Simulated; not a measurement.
## Single-point calculation of Al4N4F (part 1 of 3)

Al4N4F (slab, 9 atoms in the cell), computed with DFT LDA, scalar-relativistic, plane waves, PAW, PAW set soft_1, spin-polarised.

The structure derives from an entry of the Crystallography Open Database. Figures and captions count atoms from 1; the log counts them from 0 in places.

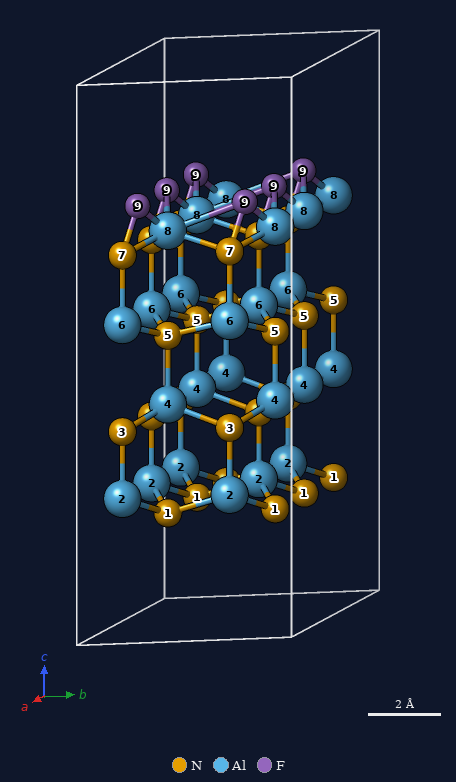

Figure 1. The structure (ball-and-stick view of the 3 × 2 repeat of the cell, with the vacuum cut short, seen slightly off an axis; atoms are numbered from 1 in the order of the input). An atom can appear more than once, as a periodic image.

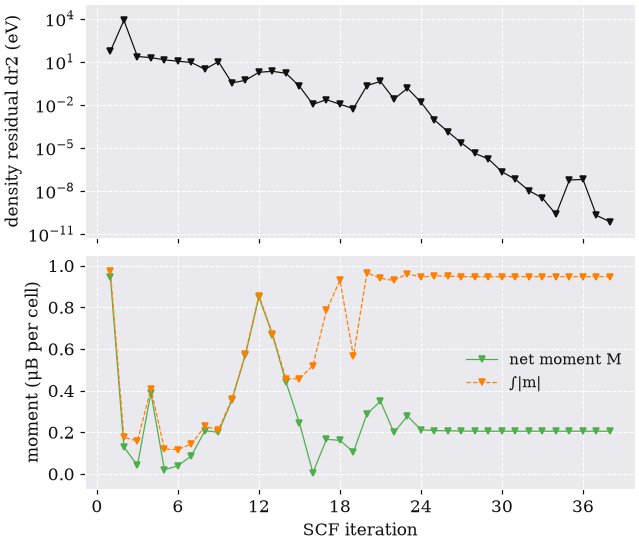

Figure 2. Convergence of the self-consistent field: density residual dr2 and magnetic moment against the SCF iteration. The residual falls unevenly and jumps up by a factor of two or more 7 times on the way down. The net moment goes from 0.9 to 0.2 μB per cell.

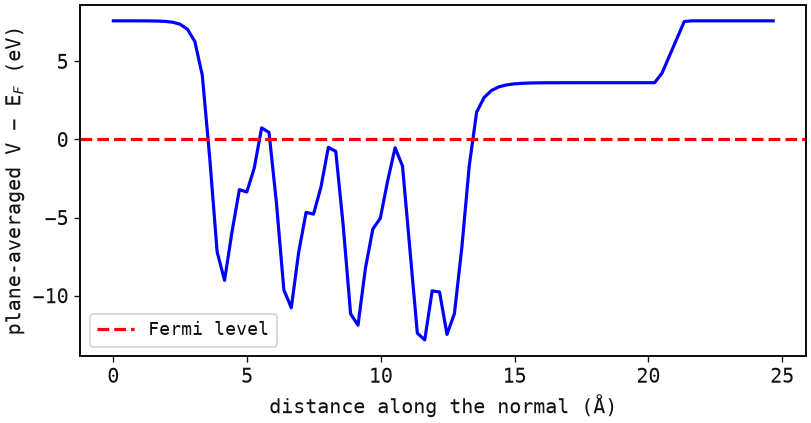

Figure 3. Plane average of the electrostatic potential energy of an electron across the cell, from the Fermi level. The vacuum level lies 3.63 eV above the Fermi level on the upper side and 7.59 eV on the lower.

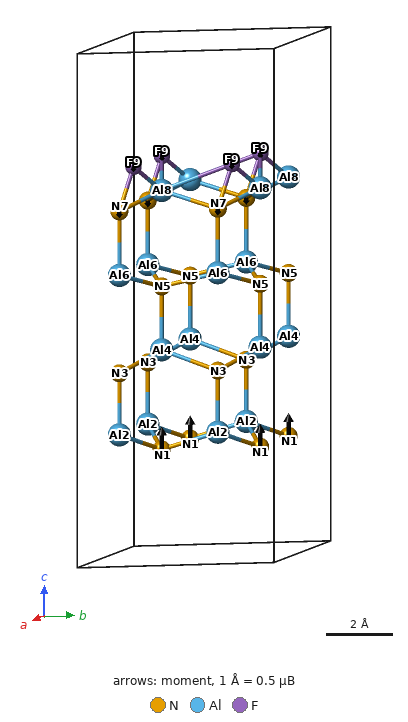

Figure 4. Magnetic moments of the sites as black arrows (ball-and-stick view of the 2 × 2 repeat of the cell, with the vacuum cut short, seen slightly off an axis; atoms are numbered from 1 in the order of the input); small moments hardly show. The run is collinear, so the axis drawn is arbitrary. Site moments: N1 (0.35 μB); N7 (−0.11 μB); F9 (−0.08 μB). They are counted near the atoms and needn't add up to the moment of the cell.

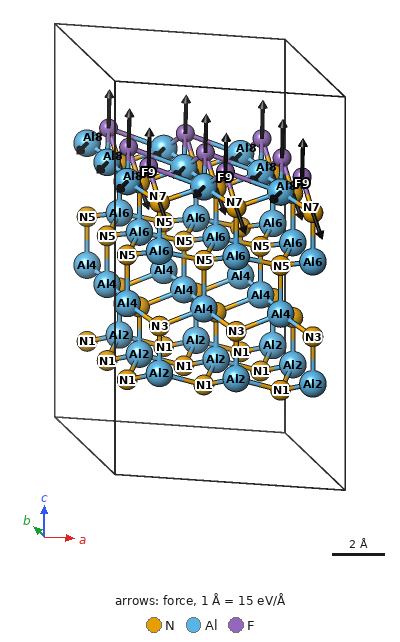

Figure 5. Forces on the atoms as black arrows (ball-and-stick view of the 3 × 3 repeat of the cell, with the vacuum cut short, seen slightly off an axis; atoms are numbered from 1 in the order of the input); the smallest are left out. The largest act on F9 (23.73 eV/Å); N7 (16.94 eV/Å); Al8 (12.18 eV/Å). The geometry is not a stationary point of this energy.

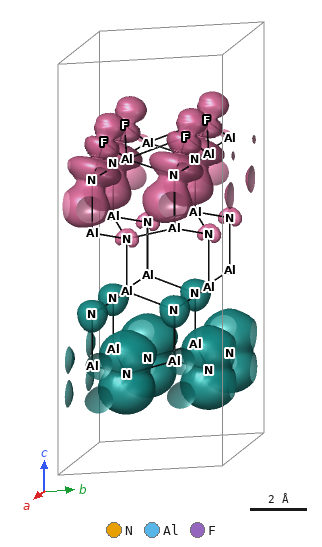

Figure 6. Isosurfaces of the spin density at +0.01 (teal) and −0.01 e/Å³ (pink), seen slightly off an axis. Sticks mark near contacts. The largest spin moments sit on N: +0.4 μB in one cell of 9 atoms. The cell of the calculation (9 atoms) carries 0.2 μB net. The plotted fields are those of the smooth pseudo-waves, so they aren't physical inside the PAW spheres.

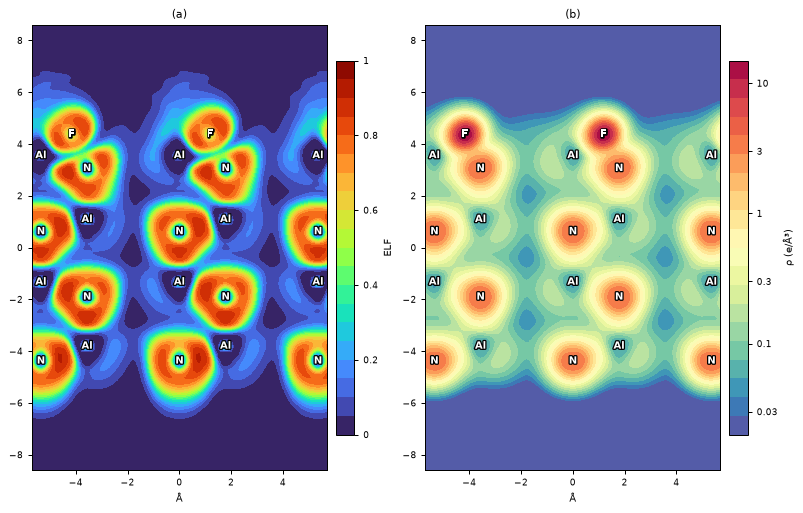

Figure 7. (a) ELF; (b) valence charge density (pseudo) on the (110) plane of the calculation cell, a cut from vacuum to vacuum. The section cuts through N, Al and F sites. Al–F (1.44 Å): ρ is about 1.3 e/Å³ halfway; the ELF is about 0.75 at the midpoint. N–F (1.45 Å): ρ is about 1.7 e/Å³ halfway; the ELF peaks at about 0.75 between the atoms. Al–N (1.85 Å): ρ at the midpoint is about 0.74 e/Å³; the ELF peaks at about 0.90 between the atoms (a polar covalent bond). Al–N (1.89 Å): ρ at the midpoint is about 0.66 e/Å³; the ELF is about 0.85 at the midpoint. Al–N (1.94 Å): the density is about 0.61 e/Å³ at the midpoint; the ELF is about 0.85 at the midpoint. The density dies away to nearly zero in the vacuum.

These pictures come from the run below.

## Input file
```yaml
crystal:
  lattice:
    - [3.0886572978, 0.0, 0.0]
    - [-1.5443286489, 2.6748556835, 0.0]
    - [0.0, 0.0, 24.941742346]
  atoms:
    - { symbol: "N", position: [0.3333333333, 0.6666666667, 0.1603737199] }
    - { symbol: Al, position: [0.6666666667, 0.3333333333, 0.1837616914] }
    - { symbol: "N", position: [0.6666666667, 0.3333333333, 0.2594651445] }
    - { symbol: Al, position: [0.3333333333, 0.6666666667, 0.282853116] }
    - { symbol: "N", position: [0.3333333333, 0.6666666667, 0.3606935123] }
    - { symbol: Al, position: [0.6666666667, 0.3333333333, 0.3798521383] }
    - { symbol: "N", position: [0.6666666667, 0.3333333333, 0.4585332634] }
    - { symbol: Al, position: [0.3333333333, 0.6666666667, 0.4787854104] }
    - { symbol: F, position: [0.5555555556, 0.4444444444, 0.511662023], spin: 1.0 }
basis:
  ecutwfc: 420
kpoints:
  mp_grid: { grid: [9, 9, 1] }
hamiltonian:
  xc: lda
  pseudopotentials: { kind: paw, paw: { folder: soft_1 } }
scf:
  occupations: { method: gaussian, width: 0.05 }
output:
  forces: true
  eigenvalues: true
  populations: true
  write_density: true
  write_potential: true
  elf: true
  volumetric_format: npy
magnetization:
  spin_polarized: true
efield:
  axis: 3
  dipole_correction: true
  ramp_width: 0.04
```

Launched with:
```bash
dft run input.yaml --threads 1 --pin off --max-ram 3072MiB --backend cpu --events-out ev --progress --plain --runs-dir out
```

## Output
```
Warning: [file] the record states the generating functional pbe (its physics header spells it `PBE`), which answers neither for hamiltonian.xc's functional nor for the lda family's — results may be inconsistent (PPs are generated against a specific XC)
Warning: [file] the record states the generating functional pbe (its physics header spells it `PBE`), which answers neither for hamiltonian.xc's functional nor for the lda family's — results may be inconsistent (PPs are generated against a specific XC)
Warning: [file] the record states the generating functional pbe (its physics header spells it `PBE`), which answers neither for hamiltonian.xc's functional nor for the lda family's — results may be inconsistent (PPs are generated against a specific XC)
Engine: dft, aarch64-unknown-linux-gnu
Pseudopotentials: kind: paw
Pseudopotential: N, paw, valence charge 5, recommended cutoff 420 eV (normal), [file]
Pseudopotential: Al, paw, valence charge 3, recommended cutoff 420 eV (normal), [file]
Pseudopotential: F, paw, valence charge 7, recommended cutoff 420 eV (normal), [file]
Functional definition: SPW92
  exchange = slater_x
  correlation = pw_c
Crystal: 9 atoms, lattice volume = 206.062 Å³
Basis set: ecut = 420 eV, 4007 PW (Γ)
Bands: 29, of which v1, the nominal top of the filled ones, is band 20 counted from 1 (19 counted from 0)
Symmetry: 2 space group operations
k-points: 25 of 81 (time reversal used)
Non-local potential: N, projectors of the file, l = 0: 2, l = 1: 2, l = 2: 1
Non-local potential: Al, projectors of the file, l = 0: 2, l = 1: 2, l = 2: 1
Non-local potential: F, projectors of the file, l = 0: 2, l = 1: 2, l = 2: 1
PAW form: soft (Blöchl's): semilocal exchange-correlation on the pseudo side does not see the compensation charge
PAW frozen core: N, regenerated for the run's functional, and the local potential with it (the file was generated under x = pbe(κ = 0.804, μ = 0.2195149727645171), c = pbe(β = 0.06672455060314922))
PAW frozen core: Al, regenerated for the run's functional, and the local potential with it (the file was generated under x = pbe(κ = 0.804, μ = 0.2195149727645171), c = pbe(β = 0.06672455060314922))
PAW frozen core: F, regenerated for the run's functional, and the local potential with it (the file was generated under x = pbe(κ = 0.804, μ = 0.2195149727645171), c = pbe(β = 0.06672455060314922))
PAW one-centre angular grid: N, 110 points (default); XC on 64 Gauss nodes
PAW one-centre angular grid: Al, 110 points (default); XC on 64 Gauss nodes
PAW one-centre angular grid: F, 110 points (default); XC on 64 Gauss nodes
Initial density: superposition of atomic densities (neutral atoms: chi_scale 0, normalization atom)
Starting moments: Σ|m| = 1 μB on 1 of 9 sites
Initial wavefunctions: pseudopotential atomic-orbital guess
Functional: x = slater, c = lda
```

The LDA single point behind this (9 atoms in its input) needed 2.1 min on one thread of Arm Neoverse V2, with a peak memory of 0.5 GiB. The host was shared, so the time is rough. The program was a development build.
